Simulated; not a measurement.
# SnO2: what the fields show

Input file:

```
crystal:
  lattice:
    - [1.618626461, 0.934514423, 4.291825746]
    - [-1.618626461, 0.934514423, 4.291825746]
    - [0.0, -1.8690288459, 4.291825746]
  atoms:
    - { symbol: Sn, position: [0.5, 0.5, 0.5] }
    - { symbol: O, position: [0.2436000193, 0.2436000193, 0.2436000193] }
    - { symbol: O, position: [0.7563999807, 0.7563999807, 0.7563999807] }
basis:
  ecutwfc: 520.0
kpoints:
  mp_grid: { grid: [12, 12, 12] }
hamiltonian:
  xc: pbe
  pseudopotentials: { kind: paw, paw: { folder: soft_1 } }
  dispersion: d3bj
scf:
  occupations: { method: gaussian, width: 0.02 }
output:
  forces: true
  stress: true
  eigenvalues: true
  write_density: true
  write_potential: true
  elf: true
  volumetric_format: npy
relax:
  adjacent_minimum: "off"
  f_tol: 0.005
  max_steps: 80
  cell: { stress_tol: 0.05 }
```

Command:

```sh
dft run input.yaml --threads 2 --pin off --max-ram 4096MiB --backend cpu --events-out ev --progress --plain --runs-dir out
```

Below, planes, directions and counts refer to the conventional cell (a = 3.24 Å, b = 3.24 Å, c = 12.88 Å, α = 90.00°, β = 90.00°, γ = 120.00°).

Space group R-3m; a structure from a database of computed crystals, not necessarily the ambient phase; PAW files of the earlier set (soft_1).

The calculation used an electronic-structure code, DFT PBE+D3(BJ), scalar-relativistic, plane waves, PAW.

In a PAW calculation such maps are meaningful between the atoms, not at the nuclei.

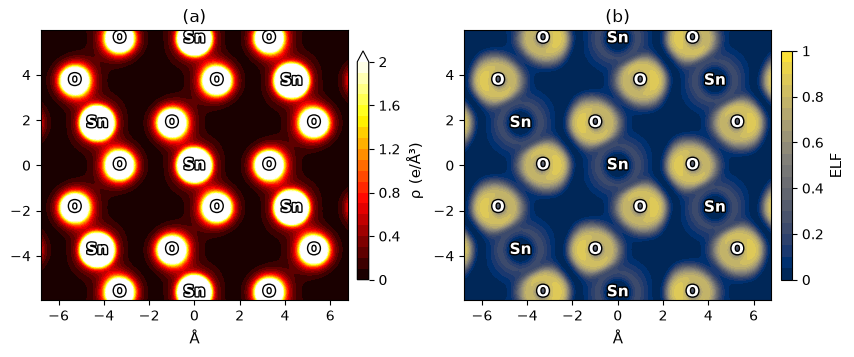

Figure 1. (a) valence charge density (pseudo); (b) ELF on the (110) plane of the conventional cell.

> Read the bonding off the picture.

Atoms in the plane: Sn and O. Sn–O (2.12 Å): ρ is about 0.58 e/Å³ halfway; the ELF peaks at about 0.80 in the valence shell of O, 0.6 Å from its nucleus, and is about 0.25 at the midpoint; no shared electron pair shows on this line. Between the atoms the lowest density in this plane is 0.01 e/Å³. The ELF also peaks beside O, away from the bonds: lone-pair regions.

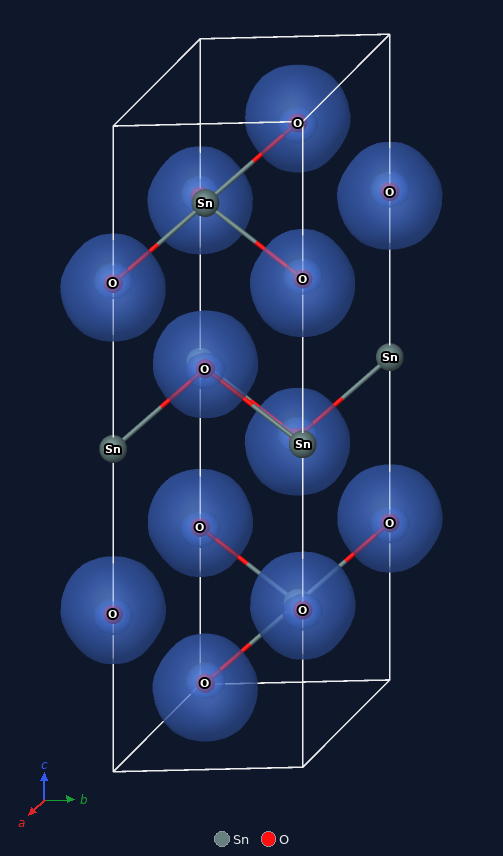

Figure 2. Isosurface of the ELF at 0.65 (blue), seen at an oblique angle. Core shells and regions of very low density are left out. Sticks mark near contacts.

> Where are the electrons localised?

The surface consists of six regions wrapped around O (the valence shell of each), counted in one cell of 9 atoms. Any copies at cell faces, edges or corners count once.

> Does the calculation make it a metal, or give it a gap?

It is gapped, with a Kohn–Sham gap of 1.6 eV on the k-point mesh, an upper bound to the gap of this method.

Cost: a run of the PBE+D3(BJ) cell relaxation behind this (3 atoms in its input) took 10 s of wall time on 2 threads of AMD EPYC 7R43 (Zen 3), with a peak memory of 0.5 GiB. The host was shared with other jobs. The program was a development build.
